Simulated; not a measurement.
Molecular dynamics of C2F4O

The run: molecular dynamics of C2F4O, SMILES O=C(F)C(F)(F)F. Method and program: RKS revPBE-d3bj/6-31G*.

The geometry comes from this level: PBE0-D4/def2-TZVP. Figures and captions count atoms from 1; the log counts them from 0 in places.

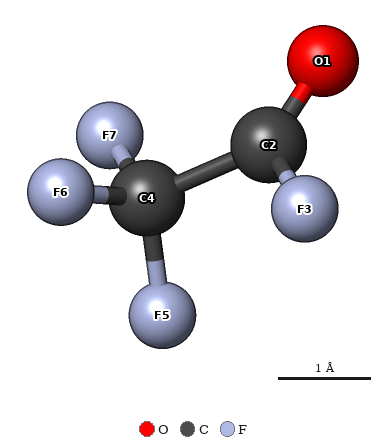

**Figure 1.** The input geometry (ball-and-stick view, seen at a tilt; atoms are numbered from 1 in the order of the input). Bond lengths as drawn: C–C 1.54 Å, C–F 1.32 to 1.33 Å and C–O 1.17 Å.

## Input file
```yaml
crystal:
  periodic: [false, false, false]
  atoms:
    - {symbol: O, position_ang: [1.064515, -1.394638, 0.698830]}
    - {symbol: C, position_ang: [0.090889, -0.797802, 0.435274]}
    - {symbol: F, position_ang: [-1.133672, -1.202290, 0.743061]}
    - {symbol: C, position_ang: [0.016717, 0.551853, -0.306547]}
    - {symbol: F, position_ang: [-0.698235, 0.415949, -1.419327]}
    - {symbol: F, position_ang: [-0.568649, 1.460376, 0.467953]}
    - {symbol: F, position_ang: [1.228435, 0.966552, -0.619244]}
basis:
  gaussian: {orbitals: "6-31G*"}
hamiltonian: {xc: {name: revPBE}, dispersion: d3bj}
md: {timestep: 0.5 fs, n_steps: 20, ensemble: nve, temperature: 1000, initial_velocities: maxwell_boltzmann, seed: 429}
```

Machine: 4 threads of Arm Neoverse V1, 23 GiB of memory available, shared host.

Launched with:
```bash
dft run in.yaml --threads 4 --pin off --events-out ev --progress --plain --max-ram 10444MiB
```

## What the program printed
```
Functional definition: revPBE
  name "revPBE"
  cite "Zhang & Yang, Phys. Rev. Lett. 80, 890 (1998) doi:10.1103/PhysRevLett.80.890"
  cite "Perdew, Burke & Ernzerhof, Phys. Rev. Lett. 77, 3865 (1996) doi:10.1103/PhysRevLett.77.3865"
  parameter kappa = 1.245
  parameter beta = 0.06672455060314922
  exchange = pbe_x(kappa = kappa, mu = beta*pi^2/3)
  correlation = pbe_c(beta = beta)
965 factors; their error is unknown
mean field evaluation 1: about -14978.0417 eV, gradient 5.7e1 eV
mean field evaluation 2: about -14949.2473 eV, gradient 1.4e2 eV
mean field evaluation 4: about -14983.0015 eV, gradient 9.9e0 eV
mean field evaluation 8: about -14983.1572 eV, gradient 2.6e-1 eV
mean field evaluation 16: about -14983.0783 eV, gradient 3.6e-4 eV
mean field -14983.07831765 eV, -550.6179722785 hartree, gradient 2.6e-5 eV, S^2 0.000000; 0 other end points of the search recorded, 0 dependent functions left out
the calculation of the forces begins
reference -14983.07833151 eV, -550.6179727876 hartree; 28, 28 occupied and 77, 77 virtual orbitals, 965 factors
md step     0: t =     0.00 fs  T =  1000.0 K  F+E_penalty+E_count = -14983.37175338 eV  E_kin = 0.646300 eV  conserved = -14982.72545339 eV  (29 SCF iters)
these checks for a lower state are left out or cut short: starts, cluster_reference, orbital_swaps, neighbouring_geometries, increment
965 factors; their error is unknown
mean field -14983.07980376 eV, -550.6180268919 hartree, gradient 1.3e-5 eV, S^2 0.000000; 0 other end points of the search recorded, 0 dependent functions left out
[... from here on the field's lines of each further geometry are left out, up to the last ...]
md step     1: t =     0.50 fs  T =  1002.3 K  F+E_penalty+E_count = -14983.37320592 eV  E_kin = 0.647808 eV  conserved = -14982.72539790 eV  (33 SCF iters)
md step     2: t =     1.00 fs  T =   999.0 K  F+E_penalty+E_count = -14983.37097895 eV  E_kin = 0.645635 eV  conserved = -14982.72534396 eV  (33 SCF iters)
md step     3: t =     1.50 fs  T =   991.2 K  F+E_penalty+E_count = -14983.36590311 eV  E_kin = 0.640606 eV  conserved = -14982.72529723 eV  (33 SCF iters)
md step     4: t =     2.00 fs  T =   980.1 K  F+E_penalty+E_count = -14983.35869164 eV  E_kin = 0.633430 eV  conserved = -14982.72526148 eV  (33 SCF iters)
md step     5: t =     2.50 fs  T =   966.5 K  F+E_penalty+E_count = -14983.34988550 eV  E_kin = 0.624648 eV  conserved = -14982.72523711 eV  (33 SCF iters)
md step     6: t =     3.00 fs  T =   951.0 K  F+E_penalty+E_count = -14983.33984667 eV  E_kin = 0.614625 eV  conserved = -14982.72522210 eV  (33 SCF iters)
md step     7: t =     3.50 fs  T =   933.9 K  F+E_penalty+E_count = -14983.32878874 eV  E_kin = 0.603575 eV  conserved = -14982.72521354 eV  (33 SCF iters)
md step     8: t =     4.00 fs  T =   915.4 K  F+E_penalty+E_count = -14983.31682602 eV  E_kin = 0.591619 eV  conserved = -14982.72520699 eV  (33 SCF iters)
md step     9: t =     4.50 fs  T =   895.6 K  F+E_penalty+E_count = -14983.30403085 eV  E_kin = 0.578831 eV  conserved = -14982.72520031 eV  (32 SCF iters)
md step    10: t =     5.00 fs  T =   874.6 K  F+E_penalty+E_count = -14983.29047521 eV  E_kin = 0.565283 eV  conserved = -14982.72519172 eV  (33 SCF iters)
md step    11: t =     5.50 fs  T =   852.7 K  F+E_penalty+E_count = -14983.27625869 eV  E_kin = 0.551078 eV  conserved = -14982.72518090 eV  (33 SCF iters)
md step    12: t =     6.00 fs  T =   829.9 K  F+E_penalty+E_count = -14983.26151593 eV  E_kin = 0.536348 eV  conserved = -14982.72516828 eV  (33 SCF iters)
md step    13: t =     6.50 fs  T =   806.5 K  F+E_penalty+E_count = -14983.24641068 eV  E_kin = 0.521255 eV  conserved = -14982.72515571 eV  (33 SCF iters)
md step    14: t =     7.00 fs  T =   782.9 K  F+E_penalty+E_count = -14983.23111668 eV  E_kin = 0.505974 eV  conserved = -14982.72514302 eV  (34 SCF iters)
md step    15: t =     7.50 fs  T =   759.2 K  F+E_penalty+E_count = -14983.21580270 eV  E_kin = 0.490671 eV  conserved = -14982.72513199 eV  (33 SCF iters)
md step    16: t =     8.00 fs  T =   735.7 K  F+E_penalty+E_count = -14983.20061127 eV  E_kin = 0.475489 eV  conserved = -14982.72512254 eV  (33 SCF iters)
md step    17: t =     8.50 fs  T =   712.6 K  F+E_penalty+E_count = -14983.18564884 eV  E_kin = 0.460532 eV  conserved = -14982.72511635 eV  (51 SCF iters)
md step    18: t =     9.00 fs  T =   689.9 K  F+E_penalty+E_count = -14983.17097414 eV  E_kin = 0.445860 eV  conserved = -14982.72511369 eV  (34 SCF iters)
md step    19: t =     9.50 fs  T =   667.6 K  F+E_penalty+E_count = -14983.15659504 eV  E_kin = 0.431481 eV  conserved = -14982.72511415 eV  (33 SCF iters)
the calculation of the forces begins
reference -14982.85224546 eV, -550.6096642785 hartree; 28, 28 occupied and 77, 77 virtual orbitals, 965 factors
965 factors; their error is unknown
mean field evaluation 192: about -14977.6838 eV, gradient 5.7e1 eV
mean field -14982.85223155 eV, -550.6096637674 hartree, gradient 1.7e-5 eV, S^2 0.000000; 1 other end points of the search recorded, 0 dependent functions left out
the calculation of the forces begins
reference -14982.85224546 eV, -550.6096642785 hartree; 28, 28 occupied and 77, 77 virtual orbitals, 965 factors
md step    20: t =    10.00 fs  T =   645.8 K  F+E_penalty+E_count = -14983.14246863 eV  E_kin = 0.417351 eV  conserved = -14982.72511754 eV  (51 SCF iters)
```

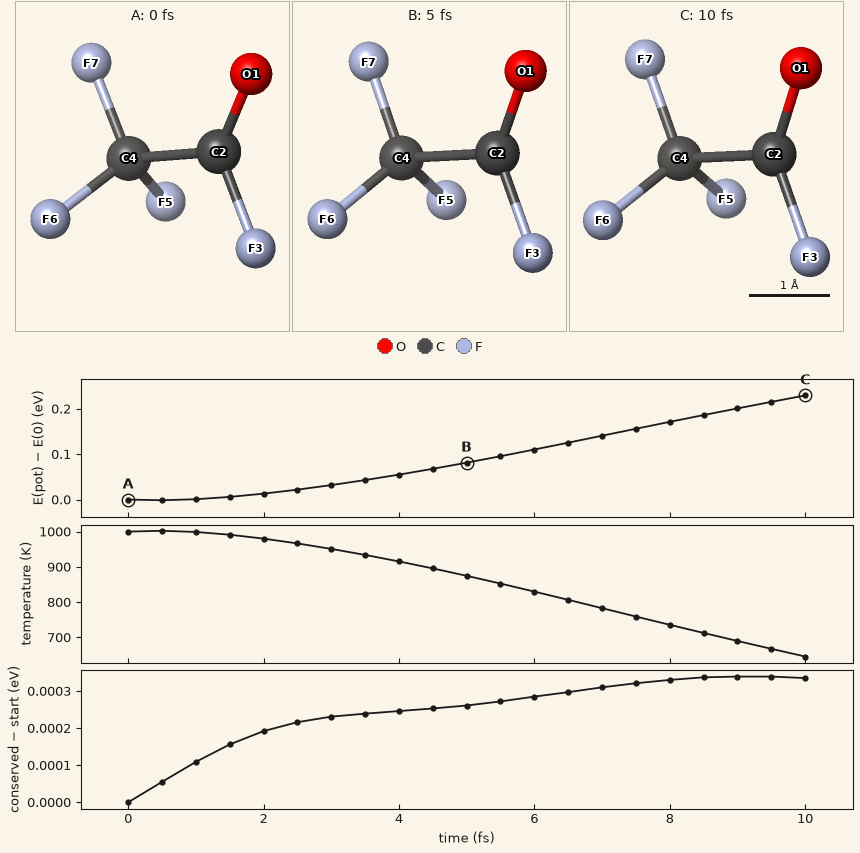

**Figure 2.** Frames of the molecular dynamics (ball-and-stick, seen at a tilt) above the curves, on which the letters mark them. The trajectory kept here has 21 frames over 10 fs. The temperature starts at 1000 K, ranges from 646 to 1002 K and averages 760 K over the second half. The potential energy ends 0.229 eV above its first value. The conserved quantity stays within 0.00034 eV. After an unweighted best fit of the last frame on the first, the root-mean-square displacement is 0.09 Å.

```
Total energy: -14983.14248254 eV, -550.6203302947 hartree
Atom 0 at     1.135403    -1.334555     0.631148 Å, force    -2.933275     0.254087    -0.258107 eV/Å
Atom 1 at     0.051730    -0.801052     0.395655 Å, force     1.793085    -0.517758     1.176501 eV/Å
Atom 2 at    -1.233908    -1.212994     0.814118 Å, force     1.878830     0.285698    -0.629824 eV/Å
Atom 3 at     0.022168     0.588795    -0.291313 Å, force    -0.661561    -1.836712    -1.140410 eV/Å
Atom 4 at    -0.678658     0.354450    -1.510839 Å, force     0.456255     1.081738     1.464768 eV/Å
Atom 5 at    -0.572183     1.462187     0.544422 Å, force    -0.107912     0.360251    -0.728019 eV/Å
Atom 6 at     1.274242     0.965046    -0.602846 Å, force    -0.425421     0.372696     0.115093 eV/Å
Dipole moment:    -0.108654     0.165280    -0.009044 e Å
```

## Trajectory as extended XYZ (Å, eV, eV/Å), 21 frames, from step=0 to step=20
```
7
Properties=species:S:1:pos:R:3:forces:R:3 step=0 time_fs=0.0 energy=-14983.37175 temperature=1000.0
O     1.0645   -1.3946    0.6988    2.3353  -1.3998   0.6146
C     0.0909   -0.7978    0.4353   -0.8646   1.3589  -0.6928
F    -1.1337   -1.2023    0.7431   -1.4279  -0.4328   0.3374
C     0.0167    0.5519   -0.3065   -0.0164  -0.7042   0.3909
F    -0.6982    0.4159   -1.4193   -0.8134  -0.2153  -1.2271
F    -0.5686    1.4604    0.4680   -0.6665   0.9683   0.9119
F     1.2284    0.9666   -0.6192    1.4535   0.4248  -0.3349
7
Properties=species:S:1:pos:R:3:forces:R:3 step=1 time_fs=0.5 energy=-14983.37321 temperature=1002.3
O     1.0669   -1.3901    0.6949    2.3531  -1.5095   0.6452
C     0.0894   -0.8007    0.4337   -1.0057   1.5890  -0.7240
F    -1.1385   -1.2025    0.7466   -1.2523  -0.4205   0.3008
C     0.0185    0.5589   -0.3047   -0.1970  -1.1802   0.2357
F    -0.6970    0.4123   -1.4239   -0.7099  -0.1035  -1.0302
F    -0.5679    1.4587    0.4709   -0.7217   1.1085   0.9238
F     1.2290    0.9656   -0.6181    1.5335   0.5162  -0.3513
7
Properties=species:S:1:pos:R:3:forces:R:3 step=2 time_fs=1.0 energy=-14983.37098 temperature=999.0
O     1.0697   -1.3857    0.6911    2.3000  -1.5726   0.6555
C     0.0877   -0.8032    0.4321   -1.0804   1.7572  -0.7257
F    -1.1434   -1.2028    0.7502   -1.0721  -0.4049   0.2615
C     0.0202    0.5657   -0.3028   -0.3677  -1.6290   0.0738
F    -0.6959    0.4087   -1.4286   -0.6071   0.0075  -0.8340
F    -0.5672    1.4572    0.4740   -0.7725   1.2410   0.9327
F     1.2298    0.9646   -0.6169    1.5999   0.6008  -0.3639
7
Properties=species:S:1:pos:R:3:forces:R:3 step=3 time_fs=1.5 energy=-14983.36590 temperature=991.2
O     1.0728   -1.3816    0.6873    2.1732  -1.5883   0.6455
C     0.0858   -0.8054    0.4303   -1.0847   1.8621  -0.6983
F    -1.1485   -1.2032    0.7538   -0.8888  -0.3859   0.2197
C     0.0219    0.5722   -0.3009   -0.5251  -2.0442  -0.0905
F    -0.6948    0.4051   -1.4333   -0.5067   0.1164  -0.6411
F    -0.5666    1.4559    0.4771   -0.8175   1.3627   0.9367
F     1.2308    0.9638   -0.6158    1.6497   0.6771  -0.3719
7
Properties=species:S:1:pos:R:3:forces:R:3 step=4 time_fs=2.0 energy=-14983.35869 temperature=980.1
O     1.0763   -1.3777    0.6837    1.9742  -1.5588   0.6159
C     0.0836   -0.8072    0.4283   -1.0193   1.9055  -0.6434
F    -1.1538   -1.2036    0.7574   -0.7037  -0.3633   0.1754
C     0.0234    0.5783   -0.2991   -0.6665  -2.4199  -0.2534
F    -0.6938    0.4015   -1.4382   -0.4099   0.2222  -0.4536
F    -0.5661    1.4547    0.4804   -0.8553   1.4703   0.9339
F     1.2320    0.9630   -0.6148    1.6805   0.7438  -0.3749
7
Properties=species:S:1:pos:R:3:forces:R:3 step=5 time_fs=2.5 energy=-14983.34988 temperature=966.5
O     1.0800   -1.3741    0.6802    1.7086  -1.4881   0.5688
C     0.0813   -0.8086    0.4262   -0.8890   1.8915  -0.5634
F    -1.1591   -1.2040    0.7611   -0.5179  -0.3371   0.1289
C     0.0249    0.5838   -0.2972   -0.7898  -2.7511  -0.4112
F    -0.6929    0.3979   -1.4431   -0.3176   0.3238  -0.2728
F    -0.5657    1.4537    0.4839   -0.8844   1.5610   0.9221
F     1.2334    0.9624   -0.6138    1.6900   0.7999  -0.3724
7
Properties=species:S:1:pos:R:3:forces:R:3 step=6 time_fs=3.0 energy=-14983.33985 temperature=951.0
O     1.0840   -1.3707    0.6767    1.3854  -1.3823   0.5068
C     0.0788   -0.8097    0.4240   -0.7023   1.8263  -0.4619
F    -1.1644   -1.2045    0.7647   -0.3323  -0.3074   0.0803
C     0.0261    0.5889   -0.2955   -0.8939  -3.0335  -0.5605
F    -0.6920    0.3944   -1.4481   -0.2304   0.4204  -0.0999
F    -0.5655    1.4529    0.4874   -0.9033   1.6321   0.8995
F     1.2350    0.9618   -0.6128    1.6768   0.8444  -0.3643
7
Properties=species:S:1:pos:R:3:forces:R:3 step=7 time_fs=3.5 energy=-14983.32879 temperature=933.9
O     1.0882   -1.3675    0.6733    1.0162  -1.2487   0.4334
C     0.0761   -0.8104    0.4217   -0.4704   1.7175  -0.3429
F    -1.1698   -1.2050    0.7684   -0.1478  -0.2742   0.0299
C     0.0272    0.5933   -0.2939   -0.9780  -3.2640  -0.6985
F    -0.6911    0.3909   -1.4531   -0.1488   0.5111   0.0643
F    -0.5653    1.4523    0.4911   -0.9109   1.6813   0.8642
F     1.2368    0.9613   -0.6119    1.6398   0.8770  -0.3504
7
Properties=species:S:1:pos:R:3:forces:R:3 step=8 time_fs=4.0 energy=-14983.31683 temperature=915.4
O     1.0926   -1.3645    0.6700    0.6142  -1.0951   0.3521
C     0.0734   -0.8107    0.4194   -0.2062   1.5734  -0.2109
F    -1.1753   -1.2056    0.7721    0.0350  -0.2376  -0.0222
C     0.0281    0.5971   -0.2924   -1.0423  -3.4404  -0.8229
F    -0.6903    0.3874   -1.4580   -0.0729   0.5955   0.2196
F    -0.5653    1.4519    0.4948   -0.9065   1.7069   0.8151
F     1.2389    0.9610   -0.6111    1.5787   0.8973  -0.3309
7
Properties=species:S:1:pos:R:3:forces:R:3 step=9 time_fs=4.5 energy=-14983.30403 temperature=895.6
O     1.0971   -1.3617    0.6668    0.1933  -0.9292   0.2666
C     0.0706   -0.8107    0.4170    0.0767   1.4025  -0.0700
F    -1.1807   -1.2061    0.7758    0.2155  -0.1981  -0.0755
C     0.0288    0.6001   -0.2911   -1.0872  -3.5616  -0.9320
F    -0.6894    0.3841   -1.4630   -0.0027   0.6732   0.3659
F    -0.5653    1.4517    0.4987   -0.8894   1.7078   0.7511
F     1.2411    0.9608   -0.6103    1.4938   0.9054  -0.3060
7
Properties=species:S:1:pos:R:3:forces:R:3 step=10 time_fs=5.0 energy=-14983.29047 temperature=874.6
O     1.1016   -1.3589    0.6636   -0.2332  -0.7583   0.1804
C     0.0678   -0.8105    0.4145    0.3653   1.2129   0.0754
F    -1.1861   -1.2068    0.7794    0.3931  -0.1560  -0.1299
C     0.0292    0.6025   -0.2899   -1.1136  -3.6274  -1.0246
F    -0.6886    0.3808   -1.4678    0.0620   0.7438   0.5033
F    -0.5655    1.4518    0.5026   -0.8597   1.6834   0.6717
F     1.2436    0.9606   -0.6095    1.3862   0.9015  -0.2763
7
Properties=species:S:1:pos:R:3:forces:R:3 step=11 time_fs=5.5 energy=-14983.27626 temperature=852.7
O     1.1060   -1.3564    0.6604   -0.6532  -0.5889   0.0965
C     0.0651   -0.8100    0.4121    0.6477   1.0119   0.2218
F    -1.1915   -1.2074    0.7831    0.5672  -0.1116  -0.1850
C     0.0295    0.6041   -0.2890   -1.1227  -3.6388  -1.1001
F    -0.6877    0.3777   -1.4727    0.1214   0.8072   0.6321
F    -0.5658    1.4521    0.5067   -0.8176   1.6340   0.5771
F     1.2462    0.9606   -0.6088    1.2573   0.8862  -0.2424
7
Properties=species:S:1:pos:R:3:forces:R:3 step=12 time_fs=6.0 energy=-14983.26152 temperature=829.9
O     1.1104   -1.3538    0.6572   -1.0560  -0.4266   0.0177
C     0.0625   -0.8093    0.4098    0.9136   0.8061   0.3657
F    -1.1967   -1.2080    0.7867    0.7372  -0.0657  -0.2402
C     0.0295    0.6050   -0.2883   -1.1159  -3.5978  -1.1587
F    -0.6869    0.3746   -1.4774    0.1757   0.8636   0.7528
F    -0.5662    1.4526    0.5108   -0.7640   1.5605   0.4678
F     1.2489    0.9608   -0.6080    1.1094   0.8600  -0.2051
7
Properties=species:S:1:pos:R:3:forces:R:3 step=13 time_fs=6.5 energy=-14983.24641 temperature=806.5
O     1.1146   -1.3514    0.6540   -1.4327  -0.2758  -0.0540
C     0.0601   -0.8084    0.4075    1.1548   0.6007   0.5043
F    -1.2019   -1.2087    0.7903    0.9026  -0.0187  -0.2952
C     0.0293    0.6052   -0.2878   -1.0947  -3.5070  -1.2008
F    -0.6860    0.3716   -1.4821    0.2252   0.9129   0.8656
F    -0.5667    1.4532    0.5150   -0.7001   1.4641   0.3451
F     1.2519    0.9610   -0.6074    0.9450   0.8237  -0.1651
7
Properties=species:S:1:pos:R:3:forces:R:3 step=14 time_fs=7.0 energy=-14983.23112 temperature=782.9
O     1.1185   -1.3490    0.6508   -1.7765  -0.1400  -0.1167
C     0.0580   -0.8074    0.4053    1.3648   0.4006   0.6354
F    -1.2070   -1.2093    0.7939    1.0626   0.0287  -0.3493
C     0.0289    0.6047   -0.2876   -1.0605  -3.3699  -1.2275
F    -0.6850    0.3688   -1.4866    0.2702   0.9553   0.9711
F    -0.5673    1.4541    0.5192   -0.6273   1.3470   0.2104
F     1.2549    0.9613   -0.6067    0.7667   0.7783  -0.1234
7
Properties=species:S:1:pos:R:3:forces:R:3 step=15 time_fs=7.5 energy=-14983.21580 temperature=759.2
O     1.1222   -1.3466    0.6476   -2.0819  -0.0218  -0.1694
C     0.0561   -0.8063    0.4032    1.5388   0.2094   0.7570
F    -1.2119   -1.2100    0.7974    1.2168   0.0758  -0.4022
C     0.0282    0.6035   -0.2876   -1.0148  -3.1907  -1.2398
F    -0.6841    0.3661   -1.4910    0.3109   0.9910   1.0695
F    -0.5680    1.4551    0.5235   -0.5474   1.2115   0.0658
F     1.2580    0.9617   -0.6060    0.5777   0.7247  -0.0808
7
Properties=species:S:1:pos:R:3:forces:R:3 step=16 time_fs=8.0 energy=-14983.20061 temperature=735.7
O     1.1256   -1.3443    0.6444   -2.3452   0.0769  -0.2110
C     0.0545   -0.8052    0.4013    1.6737   0.0303   0.8676
F    -1.2167   -1.2106    0.8009    1.3644   0.1221  -0.4533
C     0.0274    0.6016   -0.2878   -0.9591  -2.9741  -1.2394
F    -0.6831    0.3635   -1.4953    0.3475   1.0205   1.1613
F    -0.5687    1.4563    0.5277   -0.4623   1.0604  -0.0867
F     1.2612    0.9622   -0.6054    0.3809   0.6640  -0.0384
7
Properties=species:S:1:pos:R:3:forces:R:3 step=17 time_fs=8.5 energy=-14983.18565 temperature=712.6
O     1.1287   -1.3419    0.6411   -2.5635   0.1546  -0.2410
C     0.0533   -0.8041    0.3996    1.7673  -0.1341   0.9658
F    -1.2213   -1.2113    0.8043    1.5050   0.1667  -0.5021
C     0.0263    0.5992   -0.2883   -0.8947  -2.7251  -1.2278
F    -0.6821    0.3610   -1.4994    0.3803   1.0439   1.2465
F    -0.5695    1.4576    0.5320   -0.3739   0.8967  -0.2446
F     1.2645    0.9628   -0.6048    0.1794   0.5974   0.0032
7
Properties=species:S:1:pos:R:3:forces:R:3 step=18 time_fs=9.0 energy=-14983.17097 temperature=689.9
O     1.1313   -1.3395    0.6379   -2.7350   0.2104  -0.2589
C     0.0524   -0.8030    0.3981    1.8187  -0.2816   1.0506
F    -1.2257   -1.2119    0.8076    1.6379   0.2092  -0.5481
C     0.0251    0.5962   -0.2891   -0.8228  -2.4489  -1.2065
F    -0.6810    0.3587   -1.5034    0.4093   1.0616   1.3255
F    -0.5704    1.4591    0.5362   -0.2842   0.7234  -0.4056
F     1.2677    0.9635   -0.6041   -0.0239   0.5259   0.0430
7
Properties=species:S:1:pos:R:3:forces:R:3 step=19 time_fs=9.5 energy=-14983.15660 temperature=667.6
O     1.1336   -1.3370    0.6345   -2.8585   0.2437  -0.2646
C     0.0519   -0.8020    0.3968    1.8273  -0.4101   1.1211
F    -1.2299   -1.2124    0.8109    1.7627   0.2490  -0.5908
C     0.0237    0.5927   -0.2901   -0.7447  -2.1510  -1.1770
F    -0.6798    0.3565   -1.5072    0.4346   1.0741   1.3983
F    -0.5713    1.4606    0.5403   -0.1950   0.5436  -0.5675
F     1.2710    0.9642   -0.6035   -0.2264   0.4506   0.0805
7
Properties=species:S:1:pos:R:3:forces:R:3 step=20 time_fs=10.0 energy=-14983.14247 temperature=645.8
O     1.1354   -1.3346    0.6311   -2.9333   0.2541  -0.2581
C     0.0517   -0.8011    0.3957    1.7931  -0.5178   1.1765
F    -1.2339   -1.2130    0.8141    1.8788   0.2857  -0.6298
C     0.0222    0.5888   -0.2913   -0.6616  -1.8367  -1.1404
F    -0.6787    0.3544   -1.5108    0.4563   1.0817   1.4648
F    -0.5722    1.4622    0.5444   -0.1079   0.3603  -0.7280
F     1.2742    0.9650   -0.6028   -0.4254   0.3727   0.1151
```

## Key numbers

- outcome: finished
- mean temperature over the second half: 760 K
- trajectory: 20 steps, 10 fs
- ensemble: nve
- temperature in the input: 1000 K
- time step: 0.5 fs
- potential energy (last step): −14983.1425 eV
- mean-field energy (last step): −14982.8522 eV
- dispersion energy (last step): −0.2902 eV
- SCF solution under orbital rotations (last step): stable
- largest force (length of the vector) (last step): 2.956 eV/Å
- dipole moment (last step): 0.95 D
- wall time: 23 s (CPU time 87 s)
- peak memory: 0.43 GiB

So short a trajectory is not equilibrated.
